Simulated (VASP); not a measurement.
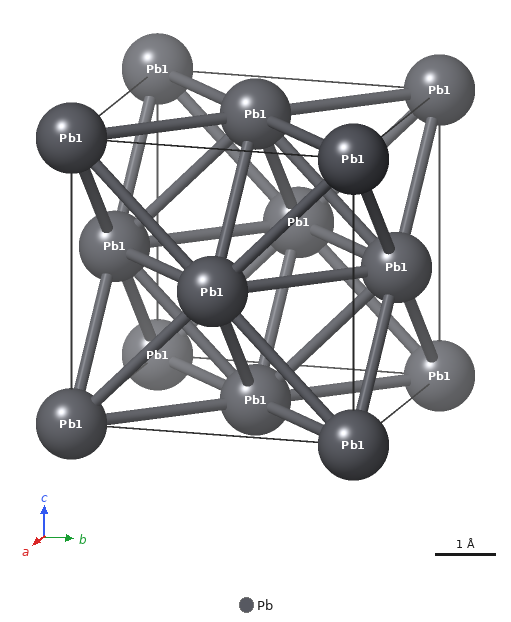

*The starting structure (ball-and-stick view of the cell 4 times as large as that of the calculation, set on its symmetry axes, seen slightly off an axis; atoms are numbered from 1 in the order of the input).*

**Run report: Pb, geometry relaxation (part 1 of 2)**

Pb (Fm-3m, 1 atom in the cell), computed with Kohn-Sham DFT of a periodic cell, r2SCAN with rVV10, VASP PAW PBE potentials, recommended, no spin polarisation (VASP 6.6.1).

The structure derives from an entry of the Crystallography Open Database.

## INCAR
```
PREC     = Accurate       # precision mode
ENCUT    = 600            # plane-wave cutoff, eV
EDIFF    = 1E-7           # SCF threshold, eV
ISMEAR   = 0              # smearing method
SIGMA    = 0.1            # smearing width, eV
LREAL    = F              # projectors in reciprocal space
LASPH    = T              # aspherical terms in the spheres
NELM     = 80             # most SCF steps
ALGO     = Normal         # electronic algorithm
ISIF     = 3              # what is computed and relaxed
LWAVE    = F              # write WAVECAR
LCHARG   = F              # write CHGCAR
METAGGA  = R2SCAN         # meta-GGA
LMIXTAU  = T            
LUSE_VDW = T            
IVDW_NL  = 2            
BPARAM   = 11.95        
CPARAM   = 0.0093       
IBRION   = 2              # ionic algorithm
NSW      = 90             # ionic steps
EDIFFG   = -0.005         # ionic threshold
```

## KPOINTS
```
Automatic mesh
0
Gamma
  14 14 14
```

## POSCAR
```
Pb
1.0
    0.0000000000      2.4750200000      2.4750200000
    2.4750200000      0.0000000000      2.4750200000
    2.4750200000      2.4750200000      0.0000000000
Pb
1
Direct
    0.0000000000      0.0000000000      0.0000000000
```

Run on 1 thread of Intel Xeon (Granite Rapids), 64 GiB of memory available, shared host.

Launch command:
```bash
cat potpaw_PBE.64/Pb_d/POTCAR > POTCAR
mpirun -np 1 vasp_std > vasp.out
```

## OSZICAR
```
N       E                     dE             d eps       ncg     rms          rms(c)
DAV:   1     0.555657787961E+02    0.55566E+02   -0.81399E+03  2300   0.168E+03
DAV:   2    -0.544556570661E+02   -0.11002E+03   -0.10787E+03  2345   0.350E+02
DAV:   3    -0.592704158825E+02   -0.48148E+01   -0.47889E+01  2729   0.846E+01
DAV:   4    -0.593853470663E+02   -0.11493E+00   -0.11489E+00  2794   0.140E+01
DAV:   5    -0.593905764512E+02   -0.52294E-02   -0.52293E-02  2937   0.272E+00    0.107E+00
DAV:   6    -0.557805880061E+02    0.36100E+01   -0.15734E+00  2651   0.302E+01    0.708E-01
DAV:   7    -0.559002875431E+02   -0.11970E+00   -0.86532E-02  2558   0.557E+00    0.355E-01
DAV:   8    -0.558853338373E+02    0.14954E-01   -0.85935E-02  2312   0.269E+00    0.110E-01
DAV:   9    -0.559157948652E+02   -0.30461E-01   -0.21970E-02  2396   0.216E+00    0.121E-01
DAV:  10    -0.559167656883E+02   -0.97082E-03   -0.71509E-04  2735   0.324E-01    0.111E-01
DAV:  11    -0.559194490792E+02   -0.26834E-02   -0.58307E-03  2357   0.110E+00    0.143E-02
DAV:  12    -0.559193694868E+02    0.79592E-04   -0.47976E-04  2360   0.333E-01    0.279E-02
DAV:  13    -0.559194529091E+02   -0.83422E-04   -0.10485E-04  2714   0.215E-01    0.109E-02
DAV:  14    -0.559195862065E+02   -0.13330E-03   -0.98564E-05  2342   0.123E-01    0.482E-03
DAV:  15    -0.559195867127E+02   -0.50624E-06   -0.15499E-05  2576   0.400E-02    0.372E-03
DAV:  16    -0.559195861357E+02    0.57701E-06   -0.84762E-07  2555   0.112E-02    0.244E-03
DAV:  17    -0.559195893800E+02   -0.32443E-05   -0.34887E-06  2315   0.180E-02    0.483E-04
DAV:  18    -0.559195897002E+02   -0.32018E-06   -0.39081E-07  2357   0.660E-03    0.244E-04
DAV:  19    -0.559195896928E+02    0.74372E-08   -0.92935E-09  1288   0.148E-03
   1 F= -.55919590E+02 E0= -.55918492E+02  d E =-.559196E+02
       N       E                     dE             d eps       ncg     rms          rms(c)
DAV:   1    -0.559430517933E+02   -0.23462E-01   -0.72979E-01  2735   0.198E+01    0.797E-01
DAV:   2    -0.559215826974E+02    0.21469E-01   -0.40596E-02  2687   0.445E+00    0.296E-01
DAV:   3    -0.559193839340E+02    0.21988E-02   -0.13074E-02  3100   0.237E+00    0.224E-02
DAV:   4    -0.559198653084E+02   -0.48137E-03   -0.23327E-04  2315   0.213E-01    0.184E-02
DAV:   5    -0.559197292163E+02    0.13609E-03   -0.14239E-04  2300   0.158E-01    0.860E-03
DAV:   6    -0.559198621318E+02   -0.13292E-03   -0.13726E-04  2357   0.130E-01    0.523E-03
DAV:   7    -0.559198887473E+02   -0.26616E-04   -0.36481E-06  2603   0.228E-02    0.423E-03
DAV:   8    -0.559199030679E+02   -0.14321E-04   -0.12701E-05  2342   0.585E-02    0.103E-03
DAV:   9    -0.559199077954E+02   -0.47276E-05   -0.35622E-06  2315   0.293E-02    0.618E-04
DAV:  10    -0.559199078116E+02   -0.16145E-07   -0.15490E-08  1663   0.174E-03
   2 F= -.55919908E+02 E0= -.55918767E+02  d E =-.318119E-03
       N       E                     dE             d eps       ncg     rms          rms(c)
DAV:   1    -0.559215671061E+02   -0.16593E-02   -0.50257E-02  2741   0.510E+00    0.211E-01
DAV:   2    -0.559200584263E+02    0.15087E-02   -0.28516E-03  2690   0.119E+00    0.778E-02
DAV:   3    -0.559199094693E+02    0.14896E-03   -0.88756E-04  3051   0.621E-01    0.579E-03
DAV:   4    -0.559199473383E+02   -0.37869E-04   -0.16720E-05  2321   0.562E-02    0.472E-03
DAV:   5    -0.559199385225E+02    0.88157E-05   -0.90806E-06  2294   0.378E-02    0.233E-03
DAV:   6    -0.559199489159E+02   -0.10393E-04   -0.93348E-06  2372   0.317E-02    0.140E-03
DAV:   7    -0.559199502669E+02   -0.13510E-05   -0.21759E-07  2543   0.505E-03    0.119E-03
DAV:   8    -0.559199514572E+02   -0.11903E-05   -0.79740E-07  2354   0.141E-02    0.270E-04
DAV:   9    -0.559199512452E+02    0.21202E-06   -0.19618E-07  2315   0.616E-03    0.202E-04
DAV:  10    -0.559199512254E+02    0.19765E-07   -0.14461E-09  1156   0.619E-04
   3 F= -.55919951E+02 E0= -.55918822E+02  d E =-.361533E-03
```

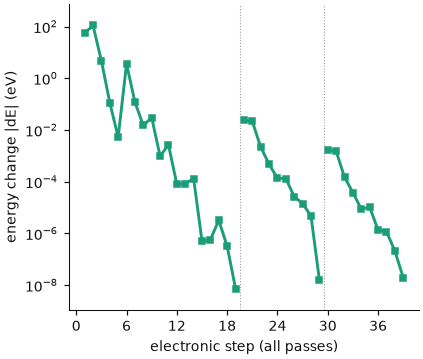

*Convergence of the self-consistent field: energy change |dE| against the electronic step. Each stretch between dotted lines is the SCF of one geometry step of a relaxation.*

The 3 ionic steps take 10 to 19 electronic steps each. The density is held fixed in the first few steps, and dE rises again when its update begins.

## Parts of OUTCAR
```
PREC = Accurate
   ENCUT = 600
   EDIFF = 1E-7
   ISMEAR = 0
   LREAL = F
   LASPH = T
   NELM = 80
   ISIF = 3
   METAGGA = R2SCAN
   IVDW_NL = 2
   BPARAM = 11.95
   IBRION = 2
   NSW = 90
   EDIFFG = -0.005

 ion  position               nearest neighbor table
   1  0.000  0.000  0.000-

  LATTYP: Found a face centered cubic cell.
 ALAT       =     4.9500400000

  Lattice vectors:

 A1 = (   0.0000000000,   2.4750200000,   2.4750200000)
 A2 = (   2.4750200000,   0.0000000000,   2.4750200000)
 A3 = (   2.4750200000,   2.4750200000,   0.0000000000)

Analysis of symmetry for initial positions (statically):
=====================================================================
 Subroutine PRICEL returns:
 Original cell was already a primitive cell.

 Routine SETGRP: Setting up the symmetry group for a
 face centered cubic supercell.

 Subroutine GETGRP returns: Found 48 space group operations
 (whereof 48 operations were pure point group operations)
 out of a pool of 48 trial point group operations.

The static configuration has the point symmetry O_h .

Analysis of symmetry for dynamics (positions and initial velocities):
=====================================================================
 Subroutine PRICEL returns:
 Original cell was already a primitive cell.

 Routine SETGRP: Setting up the symmetry group for a
 face centered cubic supercell.

 Subroutine GETGRP returns: Found 48 space group operations
 (whereof 48 operations were pure point group operations)
 out of a pool of 48 trial point group operations.

The dynamic configuration has the point symmetry O_h .

 Subroutine INISYM returns: Found 48 space group operations
 (whereof 48 operations are pure point group operations),
 and found     1 'primitive' translations

----------------------------------------------------------------------------------------

                                     Primitive cell

  volume of cell :      30.3226

  direct lattice vectors                    reciprocal lattice vectors
     0.000000000  2.475020000  2.475020000    -0.202018570  0.202018570  0.202018570
     2.475020000  0.000000000  2.475020000     0.202018570 -0.202018570  0.202018570
     2.475020000  2.475020000  0.000000000     0.202018570  0.202018570 -0.202018570

  length of vectors
     3.500206851  3.500206851  3.500206851     0.349906427  0.349906427  0.349906427

  position of ions in fractional coordinates (direct lattice)
     0.000000000  0.000000000  0.000000000

  ion indices of the primitive-cell ions
   primitive index   ion index
                 1           1

----------------------------------------------------------------------------------------

 KPOINTS: Automatic mesh

Automatic generation of k-mesh.
 Grid dimensions read from file:
 generate k-points for:   14   14   14

 Generating k-lattice:

  Cartesian coordinates                     Fractional coordinates (reciprocal lattice)
    -0.014429898  0.014429898  0.014429898     0.071428571  0.000000000  0.000000000
     0.014429898 -0.014429898  0.014429898     0.000000000  0.071428571  0.000000000
     0.014429898  0.014429898 -0.014429898     0.000000000  0.000000000  0.071428571

  Length of vectors
     0.024993316  0.024993316  0.024993316

  Shift w.r.t. Gamma in fractional coordinates (k-lattice)
     0.000000000  0.000000000  0.000000000

 Subroutine IBZKPT returns following result:
 ===========================================

 Found    104 irreducible k-points:

 Following reciprocal coordinates:
            Coordinates               Weight
  0.000000  0.000000  0.000000      1.000000
  0.071429  0.000000  0.000000      8.000000
  0.142857  0.000000  0.000000      8.000000
  0.214286  0.000000  0.000000      8.000000
  0.285714  0.000000  0.000000      8.000000
  0.357143  0.000000  0.000000      8.000000
  0.428571  0.000000  0.000000      8.000000
  0.500000  0.000000  0.000000      4.000000
  0.071429  0.071429  0.000000      6.000000
  0.142857  0.071429  0.000000     24.000000
  0.214286  0.071429  0.000000     24.000000
  0.285714  0.071429  0.000000     24.000000
  0.357143  0.071429  0.000000     24.000000
  0.428571  0.071429  0.000000     24.000000
  0.500000  0.071429  0.000000     24.000000
 -0.428571  0.071429  0.000000     24.000000
 -0.357143  0.071429  0.000000     24.000000
 -0.285714  0.071429  0.000000     24.000000
 -0.214286  0.071429  0.000000     24.000000
 -0.142857  0.071429  0.000000     24.000000
 -0.071429  0.071429  0.000000     12.000000
  0.142857  0.142857  0.000000      6.000000
  0.214286  0.142857  0.000000     24.000000
  0.285714  0.142857  0.000000     24.000000
 [... further k-points ...]
```

The VASP run behind this took 4 min on one MPI rank of Intel Xeon 6975P-C (Granite Rapids). The machine was shared with other jobs.
